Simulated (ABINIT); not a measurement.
# Infrared lines of SiC

Moissanite 3C (SiC), cubic, space group F4̄3m (No. 216), a = 4.326 Å. The modes were computed with LDA in ABINIT (a plane-wave cutoff of 1007 eV and 12 × 12 × 12 k-points), at the computed lattice constants. Each line is drawn with a width of 6 cm⁻¹, chosen for the plot; the lines are those of transverse modes, and the longitudinal ones of polar modes lie higher.

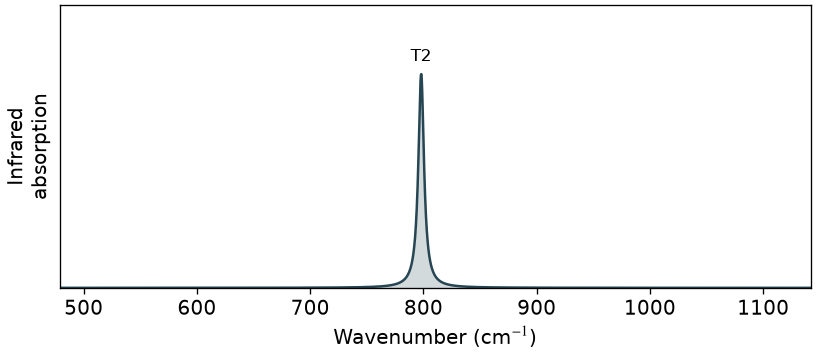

With two atoms in the primitive cell there are 3 optical modes. The two transverse ones lie at 798.0 cm⁻¹; the longitudinal one is lifted by its electric field. The vibrations raise the dielectric constant from 6.88 (electrons alone) to 10.24. By the Lyddane–Sachs–Teller relation the longitudinal partner of the single infrared mode then lies at 974 cm⁻¹.

Wall times in the study that this comes from, which may hold more runs than are used here (ABINIT, LDA, SiC, 2 atoms, k-mesh 12×12×12, cutoff 37 Ha), on shared hosts:

| run | hardware | wall time |
| --- | --- | --- |
| single point | 8 MPI ranks of Arm Neoverse V1 | 3.5 s |
| zone-centre linear response | 8 MPI ranks of Arm Neoverse V1 | 1.8 min |
| zone-centre analysis | 1 thread of Arm Neoverse V1 | 0.54 s |

Each time is that of one step. Some steps read the files of earlier runs, which need not all be listed here.
